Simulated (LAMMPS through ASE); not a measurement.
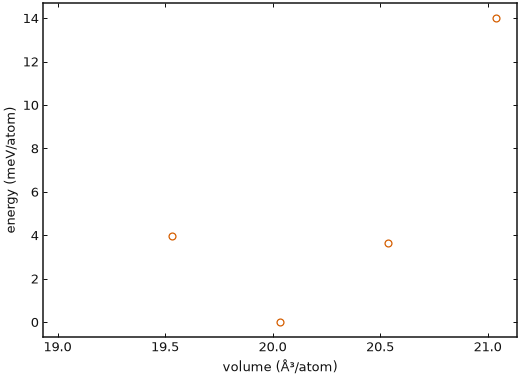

The picture above shows the energy against volume for Si, space group Fd-3m (No. 227).

Structure:
```cif
data_structure
_symmetry_space_group_name_H-M 'P 1'
_symmetry_Int_Tables_number 1
_cell_length_a 3.8493
_cell_length_b 3.8493
_cell_length_c 3.8493
_cell_angle_alpha 60.000
_cell_angle_beta 60.000
_cell_angle_gamma 60.000
_cell_volume 40.33
loop_
_atom_site_label
_atom_site_type_symbol
_atom_site_fract_x
_atom_site_fract_y
_atom_site_fract_z
_atom_site_occupancy
Si1 Si 0.50000 0.50000 0.50000 1
Si2 Si 0.75000 0.75000 0.75000 1
```

Computed with LAMMPS through ASE ASE 3.29.0, LAMMPS 22 Jul 2025 update 4: interatomic potential or force field; energies at scaled volumes of the given cell, shape and fractions fixed unless a setting frees them, counted from the fit's minimum, third-order Birch-Murnaghan fit.

method Tersoff; potentials SiC_1989.tersoff.

The point at volume 19.03 Å³/atom is left out of the plot. What does the calculation give there?

```csv
volume (Å³/atom),energy (meV/atom)
19.03,16.72
```

The LAMMPS through ASE run behind this needed 0.65 s (wall time) on one thread of Arm Neoverse V2. The host was shared with other jobs, which can slow a run.
